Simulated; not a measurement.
# Charge state +1 of Si_N in AlN (P6_3mc)

Wanted: the geometry of Si_N at charge +1 in AlN (P6_3mc), and the states that it brings. We take a cell of 72 host atoms with 1 N taken out and 1 Si put in.

Program: an electronic-structure code. Level of theory: plane-wave PAW DFT, r2SCAN; relaxation and single points of a defect supercell at fixed charge in a uniform background. Results are calculated unless marked as measured.

## Step 1: The starting structure

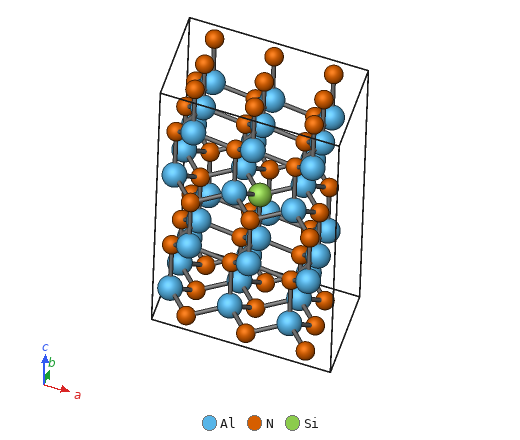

The starting structure, seen slightly off an axis (aluminium blue, nitrogen orange, silicon green). Some periodic images of atoms are drawn too.

The cell holds 72 atoms: 36 Al, 35 N and 1 Si. Its edges and angles: a = 9.320 Å, b = 9.320 Å, c = 9.956 Å, α = 90.0°, β = 90.0°, γ = 120.0°. It derives from AlN (space group P6_3mc). Nearest the centre at fractional (0.556, 0.444, 0.440): Si35 at 0.00 Å, Al26 at 1.89 Å, Al58 at 1.89 Å, Al34 at 1.89 Å, Al33 at 1.90 Å, N28 at 3.07 Å, N32 at 3.07 Å, N60 at 3.07 Å. The cell carries charge +1.

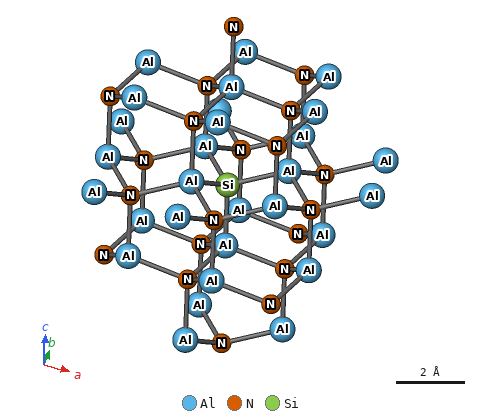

The atoms within 5 Å of the centre.

Structure file:

```xyz
72
Lattice="9.3196 0.0000 0.0000 -4.6598 8.0710 0.0000 0.0000 0.0000 9.9565" Properties=species:S:1:pos:R:3 pbc="T T T"
Al    1.5533    0.8968    2.4852
Al    0.0000    1.7936    4.9743
N     1.5533    0.8968    4.3848
N     0.0000    1.7936    1.8957
Al    1.5533    0.8968    7.4634
Al    0.0000    1.7936    9.9525
N     1.5533    0.8968    9.3631
N     0.0000    1.7936    6.8739
Al    0.0000    3.5871    2.4852
Al   -1.5533    4.4839    4.9743
N     0.0000    3.5871    4.3848
N    -1.5533    4.4839    1.8957
Al    0.0000    3.5871    7.4634
Al   -1.5533    4.4839    9.9525
N     0.0000    3.5871    9.3631
N    -1.5533    4.4839    6.8739
Al   -1.5533    6.2774    2.4852
Al   -3.1065    7.1742    4.9743
N    -1.5533    6.2774    4.3848
N    -3.1065    7.1742    1.8957
Al   -1.5533    6.2774    7.4634
Al   -3.1065    7.1742    9.9525
N    -1.5533    6.2774    9.3631
N    -3.1065    7.1742    6.8739
Al    4.6598    0.8968    2.4852
Al    3.1065    1.7936    4.9743
N     4.6598    0.8968    4.3848
N     3.1065    1.7936    1.8957
Al    4.6598    0.8968    7.4634
Al    3.1065    1.7936    9.9525
N     4.6598    0.8968    9.3631
N     3.1065    1.7936    6.8739
Al    3.1065    3.5871    2.4852
Al    1.5533    4.4839    4.9743
Si    3.1065    3.5871    4.3848
N     1.5533    4.4839    1.8957
Al    3.1065    3.5871    7.4634
Al    1.5533    4.4839    9.9525
N     3.1065    3.5871    9.3631
N     1.5533    4.4839    6.8739
Al    1.5533    6.2774    2.4852
Al    0.0000    7.1742    4.9743
N     1.5533    6.2774    4.3848
N     0.0000    7.1742    1.8957
Al    1.5533    6.2774    7.4634
Al    0.0000    7.1742    9.9525
N     1.5533    6.2774    9.3631
N     0.0000    7.1742    6.8739
Al    7.7663    0.8968    2.4852
Al    6.2130    1.7936    4.9743
N     7.7663    0.8968    4.3848
N     6.2130    1.7936    1.8957
Al    7.7663    0.8968    7.4634
Al    6.2130    1.7936    9.9525
N     7.7663    0.8968    9.3631
N     6.2130    1.7936    6.8739
Al    6.2130    3.5871    2.4852
Al    4.6598    4.4839    4.9743
N     6.2130    3.5871    4.3848
N     4.6598    4.4839    1.8957
Al    6.2130    3.5871    7.4634
Al    4.6598    4.4839    9.9525
N     6.2130    3.5871    9.3631
N     4.6598    4.4839    6.8739
Al    4.6598    6.2774    2.4852
Al    3.1065    7.1742    4.9743
N     4.6598    6.2774    4.3848
N     3.1065    7.1742    1.8957
Al    4.6598    6.2774    7.4634
Al    3.1065    7.1742    9.9525
N     4.6598    6.2774    9.3631
N     3.1065    7.1742    6.8739
```

The host's dielectric constants go in as inputs: (4.49, 4.49, 4.72) for the electrons alone, (8.15, 8.15, 9.65) with the ions, computed on the host (DFPT, PBEsol, on the r2SCAN cell), and a cell off the functional's own equilibrium shifts the ionic part.

The cell's shortest repeat is 9.3 Å.

The total moment is held at 2 μB.

## Step 2: Relaxing the atoms, r2SCAN

Random displacements of about 0.05 Å break the site symmetry at the start, so that the relaxation can reach a distorted minimum if there is one. Forces are taken at one point at (¼, ¼, ¼). The cell holds 1 electron fewer than the neutral one, with a uniform background that keeps it neutral on the whole. The moment is locked at 2 μB to get this spin state; other moments, where tried, are runs of their own.

File qp1_M2.relax/input.yaml:

```yaml
crystal:
  lattice:
    - [9.31956554, 9.0e-08, 0.0]
    - [-4.65978284, 8.07098046, 0.0]
    - [0.0, 0.0, 9.95647772]
  atoms:
    - { symbol: Al, position: [0.22222222, 0.11111111, 0.24960167] }
    - { symbol: Al, position: [0.11111111, 0.22222222, 0.49960167] }
    - { symbol: "N", position: [0.22222222, 0.11111111, 0.44039833] }
    - { symbol: "N", position: [0.11111111, 0.22222222, 0.19039833] }
    - { symbol: Al, position: [0.22222222, 0.11111111, 0.74960167] }
    - { symbol: Al, position: [0.11111111, 0.22222222, 0.99960167] }
    - { symbol: "N", position: [0.22222222, 0.11111111, 0.94039833] }
    - { symbol: "N", position: [0.11111111, 0.22222222, 0.69039833] }
    - { symbol: Al, position: [0.22222222, 0.44444444, 0.24960167] }
    - { symbol: Al, position: [0.11111111, 0.55555556, 0.49960167] }
    - { symbol: "N", position: [0.22222222, 0.44444444, 0.44039833] }
    - { symbol: "N", position: [0.11111111, 0.55555556, 0.19039833] }
    - { symbol: Al, position: [0.22222222, 0.44444444, 0.74960167] }
    - { symbol: Al, position: [0.11111111, 0.55555556, 0.99960167] }
    - { symbol: "N", position: [0.22222222, 0.44444444, 0.94039833] }
    - { symbol: "N", position: [0.11111111, 0.55555556, 0.69039833] }
    - { symbol: Al, position: [0.22222222, 0.77777778, 0.24960167] }
    - { symbol: Al, position: [0.11111111, 0.88888889, 0.49960167] }
    - { symbol: "N", position: [0.22222222, 0.77777778, 0.44039833] }
    - { symbol: "N", position: [0.11111111, 0.88888889, 0.19039833] }
    - { symbol: Al, position: [0.22222222, 0.77777778, 0.74960167] }
    - { symbol: Al, position: [0.11111111, 0.88888889, 0.99960167] }
    - { symbol: "N", position: [0.22222222, 0.77777778, 0.94039833] }
    - { symbol: "N", position: [0.11111111, 0.88888889, 0.69039833] }
    - { symbol: Al, position: [0.55555556, 0.11111111, 0.24960167] }
    - { symbol: Al, position: [0.44444444, 0.22222222, 0.49960167] }
    - { symbol: "N", position: [0.55555556, 0.11111111, 0.44039833] }
    - { symbol: "N", position: [0.44444444, 0.22222222, 0.19039833] }
    - { symbol: Al, position: [0.55555556, 0.11111111, 0.74960167] }
    - { symbol: Al, position: [0.44444444, 0.22222222, 0.99960167] }
    - { symbol: "N", position: [0.55555556, 0.11111111, 0.94039833] }
    - { symbol: "N", position: [0.44444444, 0.22222222, 0.69039833] }
    - { symbol: Al, position: [0.55555556, 0.44444444, 0.24960167] }
    - { symbol: Al, position: [0.44444444, 0.55555556, 0.49960167] }
    - { symbol: Si, position: [0.55555556, 0.44444444, 0.44039833] }
    - { symbol: "N", position: [0.44444444, 0.55555556, 0.19039833] }
    - { symbol: Al, position: [0.55555556, 0.44444444, 0.74960167] }
    - { symbol: Al, position: [0.44444444, 0.55555556, 0.99960167] }
    - { symbol: "N", position: [0.55555556, 0.44444444, 0.94039833] }
    - { symbol: "N", position: [0.44444444, 0.55555556, 0.69039833] }
    - { symbol: Al, position: [0.55555556, 0.77777778, 0.24960167] }
    - { symbol: Al, position: [0.44444444, 0.88888889, 0.49960167] }
    - { symbol: "N", position: [0.55555556, 0.77777778, 0.44039833] }
    - { symbol: "N", position: [0.44444444, 0.88888889, 0.19039833] }
    - { symbol: Al, position: [0.55555556, 0.77777778, 0.74960167] }
    - { symbol: Al, position: [0.44444444, 0.88888889, 0.99960167] }
    - { symbol: "N", position: [0.55555556, 0.77777778, 0.94039833] }
    - { symbol: "N", position: [0.44444444, 0.88888889, 0.69039833] }
    - { symbol: Al, position: [0.88888889, 0.11111111, 0.24960167] }
    - { symbol: Al, position: [0.77777778, 0.22222222, 0.49960167] }
    - { symbol: "N", position: [0.88888889, 0.11111111, 0.44039833] }
    - { symbol: "N", position: [0.77777778, 0.22222222, 0.19039833] }
    - { symbol: Al, position: [0.88888889, 0.11111111, 0.74960167] }
    - { symbol: Al, position: [0.77777778, 0.22222222, 0.99960167] }
    - { symbol: "N", position: [0.88888889, 0.11111111, 0.94039833] }
    - { symbol: "N", position: [0.77777778, 0.22222222, 0.69039833] }
    - { symbol: Al, position: [0.88888889, 0.44444444, 0.24960167] }
    - { symbol: Al, position: [0.77777778, 0.55555556, 0.49960167] }
    - { symbol: "N", position: [0.88888889, 0.44444444, 0.44039833] }
    - { symbol: "N", position: [0.77777778, 0.55555556, 0.19039833] }
    - { symbol: Al, position: [0.88888889, 0.44444444, 0.74960167] }
    - { symbol: Al, position: [0.77777778, 0.55555556, 0.99960167] }
    - { symbol: "N", position: [0.88888889, 0.44444444, 0.94039833] }
    - { symbol: "N", position: [0.77777778, 0.55555556, 0.69039833] }
    - { symbol: Al, position: [0.88888889, 0.77777778, 0.24960167] }
    - { symbol: Al, position: [0.77777778, 0.88888889, 0.49960167] }
    - { symbol: "N", position: [0.88888889, 0.77777778, 0.44039833] }
    - { symbol: "N", position: [0.77777778, 0.88888889, 0.19039833] }
    - { symbol: Al, position: [0.88888889, 0.77777778, 0.74960167] }
    - { symbol: Al, position: [0.77777778, 0.88888889, 0.99960167] }
    - { symbol: "N", position: [0.88888889, 0.77777778, 0.94039833] }
    - { symbol: "N", position: [0.77777778, 0.88888889, 0.69039833] }
  host:
    repeats: [3, 3, 2]
    atoms:
      - { symbol: Al, position: [0.66666667, 0.33333333, 0.49920333] }
      - { symbol: Al, position: [0.33333333, 0.66666667, 0.99920333] }
      - { symbol: "N", position: [0.66666667, 0.33333333, 0.88079667] }
      - { symbol: "N", position: [0.33333333, 0.66666667, 0.38079667] }
total_charge: 1
basis:
  ecutwfc: 500
  xc_grid: 2
hamiltonian:
  xc: r2scan
  pseudopotentials: { kind: paw, paw: { folder: soft_1 } }
kpoints:
  mp_grid: { grid: [1, 1, 1], shift: [0.25, 0.25, 0.25] }
magnetization:
  spin_polarized: true
  initial_magnetization: 2
  spin_locking: { lock_magnetization: hard }
scf:
  occupations: { method: fixed }
  max_iter: 60
output:
  forces: true
  charged_corrections:
    epsilon: [4.49, 4.49, 4.72]
    static_epsilon: [8.15, 8.15, 9.65]
    defect_position: [0.555556, 0.444444, 0.440398]
relax:
  f_tol: 0.02
  max_steps: 80
  random_displacement: { amplitude: 0.05, seed: 4858 }
checkpoint:
  write: "../qp1_M2.relax.run"
  compress: false
  write_wavefunctions: true
  write_every: 100000
```

On the command line:

```sh
dft run input.yaml --threads 4 --pin off --max-ram 7536MiB --backend cpu --events-out ev --progress --plain --runs-dir out
```

Numbers of over 12 decimals in the logs are rounded to 6 here.

What it wrote:

```text
[... repeated set-up lines and file paths are left out, and long positions are rounded to six places ...]
Warning: This run holds its total moment fixed (magnetization.spin_locking.lock_magnetization: hard) and mixes its density by anderson or broyden (scf.mixing.algorithm, typed or taken by auto). [...]
Engine: dft, aarch64-unknown-linux-gnu
Pseudopotentials: kind: paw
Pseudopotential: Al, paw, valence charge 3, recommended cutoff 500 eV (meta_gga), soft_1/Al.paw
Pseudopotential: N, paw, valence charge 5, recommended cutoff 500 eV (meta_gga), soft_1/N.paw
Pseudopotential: Si, paw, valence charge 4, recommended cutoff 500 eV (meta_gga), soft_1/Si.paw
Functional definition: r2SCAN
  parameter k0 = 0.174
  parameter k1 = 0.065
  parameter a1 = 4.9479
  exchange = r2scan_x(k0 = k0, k1 = k1, a1 = a1)
  correlation = r2scan_c
Crystal: 72 atoms, lattice volume = 748.907 Å³
Basis set: ecut = 500 eV, 18913 PW (Γ), exchange–correlation on 144×144×150 points (8 copies of the dense FFT grid, shifted against one another)
Bands: 216, of which v1, the nominal top of the filled ones, is band 143 counted from 1 (142 counted from 0)
Symmetry: 1 space group operations
k-points: 1
Non-local potential: Al, projectors of the file, l = 0: 2, l = 1: 2, l = 2: 1
Non-local potential: N, projectors of the file, l = 0: 2, l = 1: 2, l = 2: 1
Non-local potential: Si, projectors of the file, l = 0: 2, l = 1: 2, l = 2: 1
PAW form: soft (Blöchl's): semilocal exchange-correlation on the pseudo side does not see the compensation charge
PAW frozen core: Al, regenerated for the run's functional (the file was generated under x = pbe(κ = 0.804, μ = 0.219515), c = pbe(β = 0.066725))
PAW frozen core: N, regenerated for the run's functional (the file was generated under x = pbe(κ = 0.804, μ = 0.219515), c = pbe(β = 0.066725))
PAW frozen core: Si, regenerated for the run's functional (the file was generated under x = pbe(κ = 0.804, μ = 0.219515), c = pbe(β = 0.066725))
PAW one-centre angular grid: Al, 302 points (default); XC on 160 Gauss nodes
PAW one-centre angular grid: N, 302 points (default); XC on 160 Gauss nodes
PAW one-centre angular grid: Si, 302 points (default); XC on 160 Gauss nodes
Initial density: superposition of atomic densities (chi_scale 0.1, normalization cell, long waves kept (reshape's long-wave potential 0.34 eV rms))
Starting moments: Σ|m| = 2 μB on 72 of 72 sites
Initial wavefunctions: pseudopotential atomic-orbital guess
Functional: x = r2scan, c = r2scan; τ floored in thin density (d = 2e-4 eV/Å³)
SCF iter   1: F=—  HF=-33708.041697 eV  |F-HF|=—  |Δ(HF+E_count)|=         —  Δρ=6.76e-2 (↑6.76e-2 ↓6.55e-2)  dr2=1.68e2  dr2_τ=4.60e0  dr2_m=8.74e-2  M=2.000 μB ∫|m|=2.001 μB  β_m=1.20  ethr=3.10e-3  ⟨swp⟩=6.0  Hψ=1428  notcnv=0  defer=140
preconditioner: auto → Resta (q_TF=auto, 2.324 Å⁻¹)  ε∞=3.4  [insulator: Δε(μ)=0.037 eV  Ē_g=14.926 eV  n_scr=144 (ndim 8)  ℏωp=22.9 eV  f_vac=0.000  ε∞_Penn≈3.4]
spin=Collinear: Resta preconditioning applied to the charge; magnetization (m = ρ↑ − ρ↓) channel mixes plain (no charge-response kernel on spin).
SCF iter   2: F=—  HF=-33675.001734 eV  |F-HF|=—  |Δ(HF+E_count)|=    3.30e1  Δρ=3.55e-2 (↑3.52e-2 ↓3.55e-2)  dr2=4.69e1  dr2_τ=3.57e-1  dr2_m=8.96e-2  M=2.000 μB ∫|m|=2.287 μB  β_m=1.20  ethr=3.10e-3  ⟨swp⟩=3.0  Hψ=746  notcnv=0  defer=142  κ⁻¹=1.0e0(r=1)
SCF iter   3: F=—  HF=-33670.033650 eV  |F-HF|=—  |Δ(HF+E_count)|=    4.97e0  Δρ=1.76e-2 (↑1.76e-2 ↓1.75e-2)  dr2=5.97e0  dr2_τ=6.63e-2  dr2_m=3.69e-2  M=2.000 μB ∫|m|=2.417 μB  β_m=1.20  ethr=3.10e-3  ⟨swp⟩=3.0  Hψ=594  notcnv=0  defer=142  κ⁻¹=7.3e-2(r=2)
SCF iter   4: F=—  HF=-33670.711484 eV  |F-HF|=—  |Δ(HF+E_count)|=   6.78e-1  Δρ=1.19e-2 (↑1.19e-2 ↓1.18e-2)  dr2=2.13e0  dr2_τ=3.08e-2  dr2_m=2.40e-3  M=2.000 μB ∫|m|=2.281 μB  β_m=1.20  ethr=2.09e-3  ⟨swp⟩=2.0  Hψ=452  notcnv=0  defer=142  κ⁻¹=7.2e-3(r=3)
[...]
Magnetization: 2.0000 μB (144.0000 up, 142.0000 down)
Absolute magnetization: 2.2193 μB (∫|ρ↑−ρ↓|, with the PAW one-centre terms)
Spin contamination: 0.0119 ħ² per cell (⟨S²⟩ above its minimum at these occupations)
Per-site moments (μB) at R_I (Å): [(-0.000124146, 0.777382), (-0.000152627, 0.775804), (-0.00395877, 0.756909), [... 69 left out ...]
Free energy (F): -33680.252653 eV
Harris-Foulkes:  -33680.252653 eV  (|F-HF|=1.01e-8)
Internal energy: -33680.252653 eV  (E = F + TS)
E sigma→0 (E₀):  -33680.252653 eV
Fermi energy:    8.535943 (↑ 8.274382, ↓ 8.535943) eV
--- Per-component energies (eV) ---
  E_band       = 444.848020
  E_kinetic    = 5596.285127
  E_local      = -7500.034270  (includes V_loc(G=0)·N_el)
  E_nonlocal   = 1564.547008
  E_hartree    = 2818.118493
  E_xc         = -3457.922007
  E_vxc        = -4207.343322  (∫ρ·V_xc dr)
  E_paw        = -22169.605604  (= ΣΔE_a)
  E_vpaw       = -867.955218  (= ΣTr[D̂ρ^β])
  E_aug_tail   = 0.000350  (compensation charges beyond the density's cutoff)
  E_vtau       = 223.111153  (kinetic-family band-sum trace: ∫τ·v_τ [+ j·A + Jᵃ·Aᵃ] dr)
  E_ewald      = -10528.366658
  E_core_change = -3.275093  (= ΣΔE_core)
  E_smearing   = -0.000000  (= −TS)
  E_closure    = -0.000000  (closes the sum)
  E_deformation_potential = 17.430775  (in the stress; not in F)
  Σ components = -33680.252653   (vs F -33680.252653, Δ=0.00e0)
--- Forces (eV/Å), atoms counted from 1 ---
  atom   1  Al    -0.00925017    -0.00196160    -0.00041676
  atom   2  Al    -0.00010246     0.00293398    -0.00159322
  [... 23 atoms left out ...]
  atom  26  Al    -0.01086322    -0.00043368     0.00304252
  [... 1 atom left out ...]
  atom  28  N     -0.00055222     0.00277399     0.00024198
  [... 3 atoms left out ...]
  atom  32  N      0.00105497     0.00047803    -0.00204738
  atom  33  Al    -0.00879951     0.01247002    -0.00547548
  atom  34  Al    -0.01855738    -0.00714226    -0.00420595
  atom  35  Si     0.00631116     0.01192701     0.00789104
  [... 4 atoms left out ...]
  atom  40  N      0.00496790     0.00143441    -0.00106568
  [... 17 atoms left out ...]
  atom  58  Al    -0.00366997    -0.00474801    -0.00744041
  [... 1 atom left out ...]
  atom  60  N      0.00063177    -0.00230880     0.00325074
  [... 3 atoms left out ...]
  atom  64  N     -0.00039367     0.00331821    -0.00156356
  [... 8 atoms left out ...]
  max |Σ_I F_I| component: 3.07e-2 eV/Å
--- Charged-cell corrections in eV (Makov–Payne, q = +1.000 e, ε = [8.150, 8.150, 9.650]) ---
  F (periodic)     = -33680.252653  (uncorrected; the corrections below are reported, never added to it)
  E_corr1          = +0.262777  (monopole, q²α_M/2ε̄L, of the cell on which ε is isotropic)
  F Makov-Payne    = -33679.989876  (F + E_corr1; no measured alignment; for a localised charge, not one spread in a band: unchecked)
  no potential alignment in this run, which stands beside a crystal: run the host's input off dft write-host-input, and read the two finished runs by dft place-levels (neither reads a slab, a wire or a sheet, whose cell leaves a vacuum)
--- Band table (eV) ---
  k-point 0 ↑: bands = ["-8.7266", "-8.4463", "-8.3790", "-8.2319", [... 208 left out ...] "17.9500", "18.0052", "18.0698", "18.1761"]
  k-point 0 ↓: bands = ["-8.7003", "-8.4207", "-8.3560", "-8.2011", [... 208 left out ...] "17.9918", "18.0808", "18.1790", "18.2582"]
--- Relaxed structure (13 steps of the walk, 12 accepted, 0 SCFs on fresh bases) ---
  F+E_penalty+E_count = -33680.25265325 eV   max|allowed force component| = 1.852e-2 eV/Å
  atoms:
    - { symbol: Al, position: [0.222393, 0.109550, 0.249519] }
    - { symbol: Al, position: [0.110929, 0.221226, 0.499631] }
    [... 23 atoms left out ...]
    - { symbol: Al, position: [0.423437, 0.187657, 0.510126] }
    [... 1 atom left out ...]
    - { symbol: N, position: [0.439493, 0.210574, 0.178163] }
    [... 3 atoms left out ...]
    - { symbol: N, position: [0.442723, 0.217656, 0.698164] }
    - { symbol: Al, position: [0.554472, 0.440469, 0.179967] }
    - { symbol: Al, position: [0.430457, 0.574567, 0.514555] }
    - { symbol: Si, position: [0.558865, 0.442638, 0.419448] }
    [... 4 atoms left out ...]
    - { symbol: N, position: [0.444097, 0.556737, 0.699538] }
    [... 17 atoms left out ...]
    - { symbol: Al, position: [0.812132, 0.579107, 0.513771] }
    [... 1 atom left out ...]
    - { symbol: N, position: [0.785318, 0.558321, 0.181008] }
    [... 3 atoms left out ...]
    - { symbol: N, position: [0.783536, 0.558308, 0.700810] }
    [... 8 atoms left out ...]
[key lines of the parts left out:]
SCF converged after 2 iterations
```

Wall time 6.5 min (4 threads of Arm Neoverse V1, shared host); peak memory 2.7 GiB.

[end of part 1 of 2]

[Logs are printed without paths, hosts, clocks, repeated set-up lines and the standing remarks that a program may print on its own settings, such as how far it seeks lower states.]

[Hosts, paths, dates, database ids (printed as entryN), source tags and the programs' standing remarks are cut or masked in the printed files.]

[A defect's name tells the site on which it was built; relaxed atoms can leave that site.]

[For some hosts the program warned that the k-mesh of the response run may be too coarse for force constants and the static dielectric constant; such warnings are not shown here.]
